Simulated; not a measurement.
# V_O (+2) in a 48-atom cell of ThSiO4 (I4_1/amd), part 2 of 2

Aim: the structure, spin and electronic states of V_O in ThSiO4 (I4_1/amd) with charge +2. The model is a cell of 48 host atoms with 1 O taken out.

Plane-wave PAW DFT, r2SCAN; relaxation and single points of a defect supercell at fixed charge in a uniform background.

So far: The starting structure; Geometry, r2SCAN.

### Step 2. Geometry, r2SCAN (continued)

Level of this step: plane-wave PAW DFT, r2SCAN; relaxation of all atoms of a defect supercell at fixed charge in a uniform background.

Relaxation path:

```csv
step,energy less that of the first step (eV),largest force component (eV/Å)
1,0.0000,4.6928
2,-2.2871,2.9203
3,-3.3192,0.2695
4,-3.3068,0.6427
5,-3.3488,0.0339
6,-3.3499,0.0524
7,-3.3507,0.0114
```

Relaxation step 4 was tried and not accepted.

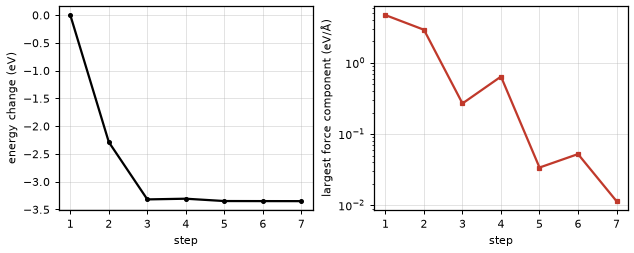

Energy and largest force along the relaxation.

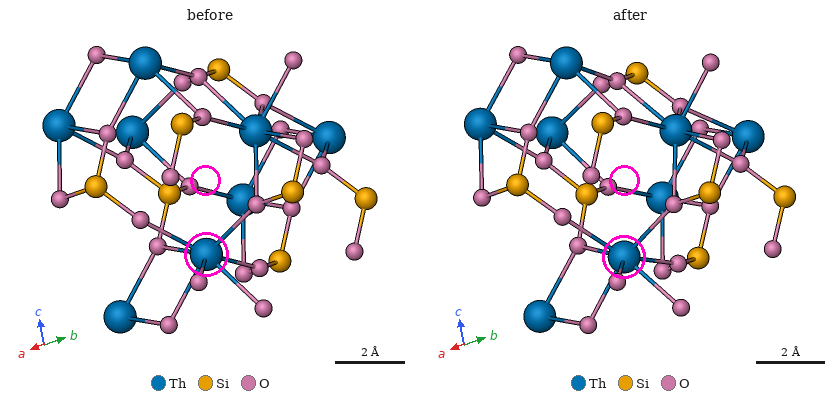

Before and after: the atoms that start within 5 Å of the centre. Th4, which moves most, is ringed if it is among them. A ring with no atom in it marks the empty centre.

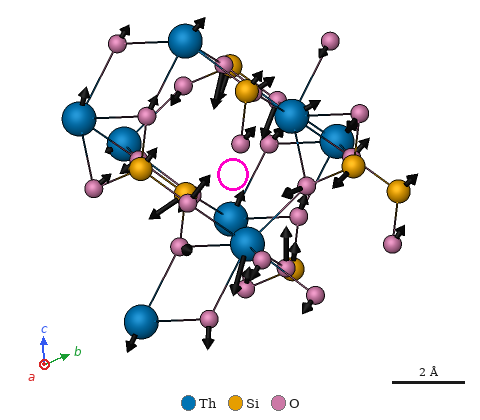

Displacements in the relaxation from the typed sites near the centre, exaggerated, the mean shift taken out; the longest in the cell stands for 0.13 Å. A ring marks the centre wherever it is empty.

The atoms that moved most (Å, from the sites as typed, ahead of the random displacement, the mean shift of all atoms taken out):

```csv
atom,dx,dy,dz,length
Th4,-0.103,0.015,0.073,0.127
O25,-0.096,-0.024,0.035,0.105
Si11,-0.093,0.013,-0.034,0.099
O26,0.079,0.056,-0.024,0.099
O20,-0.091,-0.001,0.034,0.097
O23,0.079,-0.026,-0.022,0.086
Si13,-0.075,-0.012,0.020,0.079
O42,-0.052,-0.009,-0.054,0.075
```

The largest force component ends at 0.0114 eV/Å, within the tolerance of 0.03 eV/Å. The energy fell by 3.35 eV, counted from the randomly displaced start.

Neighbours of the ideal centre at the end:

```csv
atom,distance (Å)
Si11,1.732
Th6,2.429
O30,2.507
Th4,2.571
O33,2.772
O46,2.775
O42,2.782
O25,2.978
O26,2.990
O23,2.997
O20,3.002
```

### Step 3. Single point on the relaxed structure

This run also reports how far each state near the gap is spread, and the spin density at the nuclei.

File qp2_M2.point/input.yaml:

```yaml
crystal:
  checkpoint: "../qp2_M2.relax.run"
  host: checkpoint
total_charge: 2
basis:
  ecutwfc: 500
  xc_grid: 2
hamiltonian:
  xc: r2scan
kpoints:
  mp_grid: { grid: [1, 1, 1] }
magnetization:
  spin_polarized: true
  initial_magnetization: 2
  spin_locking: { lock_magnetization: hard }
scf:
  occupations: { method: fermi_dirac, width: 0.01 }
  max_iter: 60
output:
  forces: true
  eigenvalues: true
  charged_corrections:
    epsilon: [3.7, 3.7, 3.93]
    static_epsilon: [14.53, 14.53, 12.47]
    defect_position: [0.494476, 0.670693, 0.505524]
  eigenstates: { localisation: true }
  populations: true
  efg: {}
  band_densities: [{ bands: [v1, v1] }, { bands: [c1, c1] }]
  write_density: true
  write_potential: true
  volumetric_format: npy
checkpoint:
  read: "../qp2_M2.relax.run"
  write: "../qp2_M2.point.run"
  compress: false
  write_wavefunctions: false
  write_every: 100000
```

On the command line:

```console
> dft run input.yaml --threads 4 --pin off --max-ram 7536MiB --backend cpu --events-out ev --progress --plain --runs-dir out
```

Numbers of over 12 decimals in the logs are rounded to 6 here.

The log of the run:

```text
[...]
crystal.checkpoint: the structure is that of <dir>, a `relax` run, at its step 7: its result, under r2scan at a charge of 2 e; 47 atoms read, 0 with a starting moment; crystal.structure_sha256 for this input is
Th: projections on atomic orbitals take those of the free atom [Xe 4f14 5d10] 5f0 6s2 6p6 6d2 7s2, of charge +0.00 (hamiltonian.pseudopotentials.projection_atoms); [...]
Th: output.efg is read without spin–orbit coupling, which moves field gradients at and beside such atoms by some per cent and up to a factor of two; PAW files take it under magnetization.noncollinear and magnetization.spin_orbit
[...]
Crystal: 47 atoms, lattice volume = 647.190 Å³
Basis set: ecut = 500 eV, 16423 PW (Γ), exchange–correlation on 144×144×150 points (8 copies of the dense FFT grid, shifted against one another)
Bands: 204, of which v1, the nominal top of the filled ones, is band 156 counted from 1 (155 counted from 0)
Symmetry: 1 space group operations
[...]
k-points: 1
[...]
Stability of the state it starts from, as read at its close in the collinear treatment: not read, because the mixer in use, unlike msr1, does not test its closes by its own steps (another_mixer); its run was given moments
Starting moments: Σ|m| = 2 μB on 47 of 47 sites; this step starts from the density that it was given
[...]
SCF iter   6: F=-128799.120068 eV  HF=-128799.120068 eV  |F-HF|=3.65e-9  |Δ(HF+E_count)|=   1.73e-8  Δρ=1.07e-6 (↑9.48e-7 ↓1.07e-6)  dr2=1.23e-8  dr2_τ=1.88e-10  dr2_m=3.48e-10  M=2.000 μB ∫|m|=2.244 μB  ethr=1.77e-11  ⟨swp⟩=7.5  Hψ=2152  notcnv=0
SCF 1 converged in 6 iterations: F = -128799.120068 eV  dr2 = 1.23e-8
[...]
this state was not tested for a lower state beside it, because the mixer in use, unlike msr1, does not test its closes by its own steps (another_mixer; see scf.mixing.algorithm and scf.lower_state_search)
SCF converged after 6 iterations
Magnetization: 2.0000 μB (157.0000 up, 155.0000 down)
Absolute magnetization: 2.2518 μB (∫|ρ↑−ρ↓|, with the PAW one-centre terms)
[...]
Per-site moments (μB) at R_I (Å): [(-0.00247765, 0.979799), (-0.000588854, 0.968568), (-0.00264879, 0.979430), [... 44 left out ...]
Free energy (F): -128799.120068 eV
[...]
Internal energy: -128799.119533 eV  (E = F + TS)
E sigma→0 (E₀):  -128799.119801 eV
Entropy (-TS):   -0.000535 eV (-0.011 meV/atom)
Fermi energy:    7.847102 (↑ 10.564728, ↓ 7.044905) eV
[...]
--- Forces (eV/Å), atoms counted from 1 ---
  atom   1  Th     0.00517628     0.00411076    -0.00543698
  atom   2  Th    -0.00182612    -0.00002156     0.00027323
  [... 1 atom left out ...]
  atom   4  Th    -0.00139759    -0.00020220    -0.00442068
  [... 1 atom left out ...]
  atom   6  Th     0.00595622     0.00400592     0.00187355
  [... 4 atoms left out ...]
  atom  11  Si    -0.01158823    -0.00181187    -0.00434971
  [... 11 atoms left out ...]
  atom  23  O      0.00058284    -0.00366908    -0.00002119
  [... 1 atom left out ...]
  atom  25  O     -0.00028469    -0.00328208     0.00055176
  atom  26  O      0.00091134     0.00208918    -0.00265599
  [... 3 atoms left out ...]
  atom  30  O      0.00208693    -0.00118468     0.00776229
  [... 2 atoms left out ...]
  atom  33  O      0.00563726    -0.00283281     0.00360210
  [... 8 atoms left out ...]
  atom  42  O      0.00207727    -0.00024791    -0.00216968
  [... 3 atoms left out ...]
  atom  46  O      0.00619435     0.00073732     0.00176932
  [... 1 atom left out ...]
  max |Σ_I F_I| component: 3.25e-4 eV/Å
--- PAW observables at the nuclei: V_zz in 10²¹ V/m², potentials from the cell's mean, atoms counted from 1 ---
  [... 6 lines on atoms farther from the defect left out ...]
  atom   4  Th V_zz =   +36.563043   η = 0.2058   by run symmetry: allowed
            electrostatic potential = -20413.350189 V   contact ρ = 31061911.378596 e/Å³   contact ρ_s (e/Å³): all electrons +1.224172, valence +1.197694
  [... 2 lines on atoms farther from the defect left out ...]
  atom   6  Th V_zz =   +64.057088   η = 0.4318   by run symmetry: allowed
[...]
atom  11  Si V_zz =    +3.841228   η = 0.6877   by run symmetry: allowed
[...]
atom  23  O  V_zz =    +4.242860   η = 0.2043   by run symmetry: allowed
[...]
atom  25  O  V_zz =    +4.117132   η = 0.2644   by run symmetry: allowed
[...]
atom  26  O  V_zz =    +4.282855   η = 0.2083   by run symmetry: allowed
[...]
atom  30  O  V_zz =    +5.287595   η = 0.4225   by run symmetry: allowed
[...]
atom  33  O  V_zz =    +4.966308   η = 0.1756   by run symmetry: allowed
[...]
atom  42  O  V_zz =    +4.540353   η = 0.2028   by run symmetry: allowed
[...]
atom  46  O  V_zz =    +4.979456   η = 0.1842   by run symmetry: allowed
[...]
F Makov-Payne    = n/a  (the rows are of the electrons' constant alone; dft place-levels tells what screens the charge)
[...]
--- Band table (eV) ---
[...]
--- Löwdin populations: 47 sites ---
  site symbol       q [e]    m [muB]
     0     Th     10.5569    -0.0129
     1     Th     10.5542    -0.0017
  [... 1 atom left out ...]
     3     Th     10.6139     0.0925
  [... 1 atom left out ...]
     5     Th     10.5798     0.0996
  [... 4 atoms left out ...]
    10     Si      2.5751     0.4783
  [... 11 atoms left out ...]
    22      O      6.6811     0.0368
  [... 1 atom left out ...]
    24      O      6.6790     0.0314
    25      O      6.6828     0.0325
  [... 3 atoms left out ...]
    29      O      6.6670     0.0758
  [... 2 atoms left out ...]
    32      O      6.6692     0.0659
  [... 8 atoms left out ...]
    41      O      6.6755     0.0545
  [... 3 atoms left out ...]
    45      O      6.6702     0.0641
  [... 1 atom left out ...]
  spilling = 0.007288 (of n_electrons = 312.000000)
--- Band densities, each state counted as filled ---
  window                                       electrons  max residual (eV)  cut levels
  bands: [v1, v1]                    1.000000 + 1.000000             9.8e-7           0
  bands: [c1, c1]                    1.000000 + 1.000000             3.6e-5           0
```

Wall time 31 s (4 threads of Arm Neoverse V1, shared host); peak memory 1.5 GiB.

States next to the filling edge at the first k-point, on the run's own zero (eigenstates.tsv). The participation number counts the atoms that a state is spread over, of 47; bands count from 0.

```csv
spin,band,energy (eV),occupation,participation,largest share on,share
down,149,6.733,1.00,17.3,O39,0.11
down,150,6.793,1.00,10.9,O21,0.12
down,151,6.825,1.00,16.6,O18,0.10
down,152,6.833,1.00,17.6,O38,0.09
down,153,6.937,1.00,11.8,O22,0.11
down,154,6.990,1.00,10.6,O31,0.11
down,155,7.100,0.00,28.8,O27,0.05
down,156,10.623,0.00,5.5,Si11,0.38
down,157,12.705,0.00,5.1,Th6,0.38
down,158,12.763,0.00,4.4,Th6,0.42
down,159,12.855,0.00,13.7,Th6,0.12
up,151,6.692,1.00,14.0,O29,0.11
up,152,6.748,1.00,10.7,O21,0.12
up,153,6.886,1.00,11.6,O45,0.10
up,154,6.920,1.00,30.1,O43,0.05
up,155,6.944,1.00,10.7,O17,0.11
up,156,8.594,1.00,4.3,Si11,0.44
up,157,12.535,0.00,4.5,Th6,0.41
up,158,12.685,0.00,4.8,Th6,0.39
up,159,12.833,0.00,14.6,Th2,0.13
up,160,12.893,0.00,5.1,Th6,0.39
up,161,12.946,0.00,7.3,Th6,0.28
```

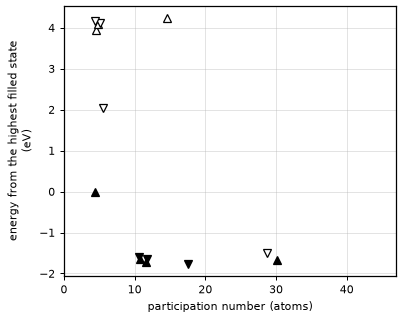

States next to the filling edge at the first k-point: energy against spread. Filled marks are occupied, open marks empty; triangles up and down are the spins.

Under r2SCAN at the zone centre alone, the highest filled state is spin up, spread over 4 of 47 atoms, and the lowest empty one, 1.49 eV below it, is spin down, spread over 29 of 47 atoms.

Löwdin populations of the atoms near the centre, and their excess over far atoms of the same element, which can also hold differences between inequivalent host sites (the log counts sites from 0):

```csv
atom,distance from the centre (Å),electrons,excess
Si11,1.73,2.575,0.320
Th6,2.43,10.580,0.028
O30,2.51,6.667,-0.003
Th4,2.57,10.614,0.062
O33,2.77,6.669,-0.001
O46,2.77,6.670,0.000
O42,2.78,6.675,0.005
O25,2.98,6.679,0.009
```

The largest moments in the atoms' spheres: O30 0.07, O33 0.06, O46 0.06, Si11 0.06, O27 0.05, O43 0.05 μB.

Contact couplings A = (2/3) μ0 ge μB gN μN ρs / (2S h), for each element's most abundant magnetic isotope:

```csv
atom,isotope,distance from the centre (Å),contact spin density (e/Å³),A (MHz)
Si11,29Si,1.73,3.94,-259.1
Th6,229Th,2.43,3.06,32.6
O30,17O,2.51,0.505,-22.7
O33,17O,2.77,0.460,-20.7
O46,17O,2.77,0.456,-20.5
Th8,229Th,4.91,1.61,17.2
Th4,229Th,2.57,1.22,13.1
Th2,229Th,4.41,0.633,6.8
O19,17O,6.32,0.115,-5.2
O28,17O,4.60,0.112,-5.0
```

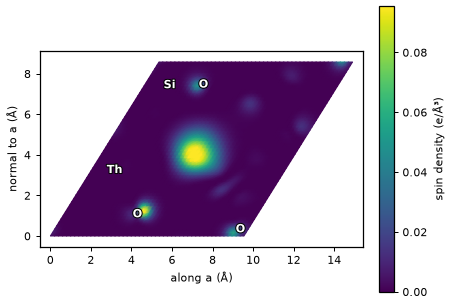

Spin density in the ac plane at fractional y = 0.671, through the centre, with atoms of Th and Si and O within 0.45 Å of it.

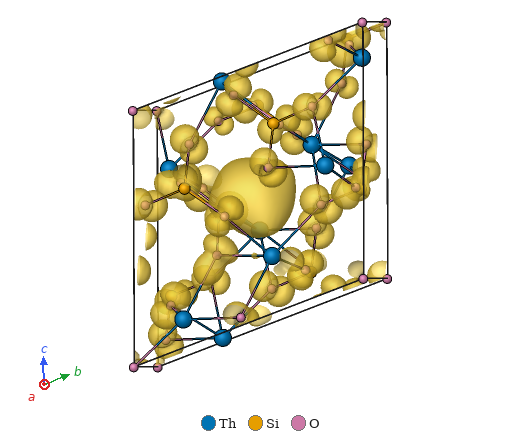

Surface of spin density = 0.013 e/Å³, which holds about 70 % of the integral of its size. Bonds to atoms that aren't drawn are left out.

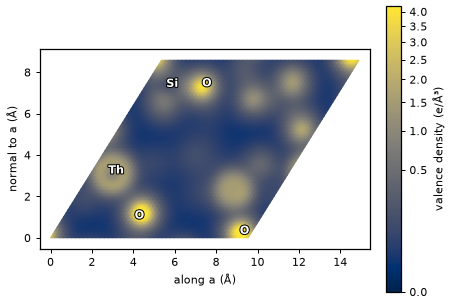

Valence density in the ac plane at fractional y = 0.671, through the centre, with atoms of Th and Si and O within 0.45 Å of it. It is the smooth field of the valence electrons, not physical close to the nuclei. The colour scale is stretched toward low values.

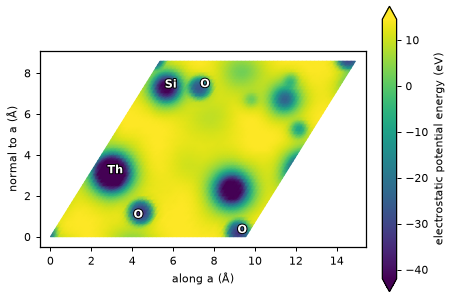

Electrostatic potential energy in the ac plane at fractional y = 0.671, through the centre, with atoms of Th and Si and O within 0.45 Å of it. With pseudopotentials it is smooth inside the atoms' cores, unlike the true potential.

From the caveats of place-levels on the r2SCAN run of this state at the zone centre alone, each cut to its opening words:

- charge +2 (2 μB): it parts from the run at its places by a charge that spreads by about 1.9 Å along one vector (1.4 Å or more is wide), by its potential at epsilon [3.7, 3.7, [...]
- charge +2 (2 μB): its only k-point is the zone centre, where a defect's energies can be off by tenths of an eV or more
- charge +2 (2 μB): the far atoms show a dipole or second moment of the defect's charge, for which the correction takes or leaves out 1.762 eV: further moments aren't read, and [...]
- charge +2 (2 μB): its displacements don't fall off away from the defect: farther atoms stand 0.036 Å off the host's places
- charge +2 (2 μB): its moments are held at its close (magnetization.spin_locking), by a field of 0.747 eV a Bohr magneton, and its energy and levels are of the state that this [...]
- charge +2 (2 μB): flagged: stability check not made

### Step 4. Summary of results

| Item | Value |
| --- | --- |
| charge | +2 |
| total moment | 2.00 μB, locked in the input |
| energy over the lowest state of this charge, uncorrected | 2.52 eV |
| energy gained in the first finished relaxation of this state as set up | 3.35 eV, from the randomly displaced start |
| largest displacement from the ideal sites | 0.13 Å |
| atoms nearest to the centre | Si 1.73, Th 2.43, O 2.51, Th 2.57, O 2.77, O 2.77, O 2.78 Å |
| highest filled state at the first k-point | spin up, spread over 4 of 47 atoms |
| lowest empty state at the first k-point | 1.49 eV below it, spin down, spread over 29 of 47 atoms |

At charge +2 the cell relaxes by 3.35 eV from its start (a figure that depends in part on that start) in its first finished relaxation; after the last one (r2SCAN) atoms stand up to 0.13 Å from the ideal sites; at the first k-point the highest filled state is spread over 4 of 47 atoms and the lowest empty one lies 1.49 eV below it. place-levels (r2SCAN) holds charge +2 at 0 μB (lowest) and 2 μB (1.98 eV over the lowest), and puts (+2/+1) at 1.63 eV above the valence top, with a gap of 5.62 eV. Another run of this charge, with another spin or start, lies 2.52 eV lower under r2SCAN at the zone centre alone, so this is not the ground state. The energy fell by 3.351 eV from the randomly displaced start; against the sites as typed, Th4 ends farthest off, by 0.13 Å, once the mean shift is taken out. Under r2SCAN the spin or a carrier reads as spread out; as far as it is, those hyperfine couplings shrink as the cell grows and aren't those of a centre alone. What this leaves open: sampling at the zone centre alone can move energies of charged and open-shell states by tenths of an eV or more in cells of this size; r2SCAN makes the gap too small and tends to spread out bound carriers; spin–orbit coupling, which can matter with heavy atoms, is left out.

[Logs are printed without paths, hosts, clocks, repeated set-up lines and the standing remarks that a program may print on its own settings, such as how far it seeks lower states.]

[Hosts, paths, dates, database ids (printed as entryN), source tags and the programs' standing remarks are cut or masked in the printed files.]

[A defect's name tells the site on which it was built; relaxed atoms can leave that site.]

[For some hosts the program warned that the k-mesh of the response run may be too coarse for force constants and the static dielectric constant; such warnings are not shown here.]
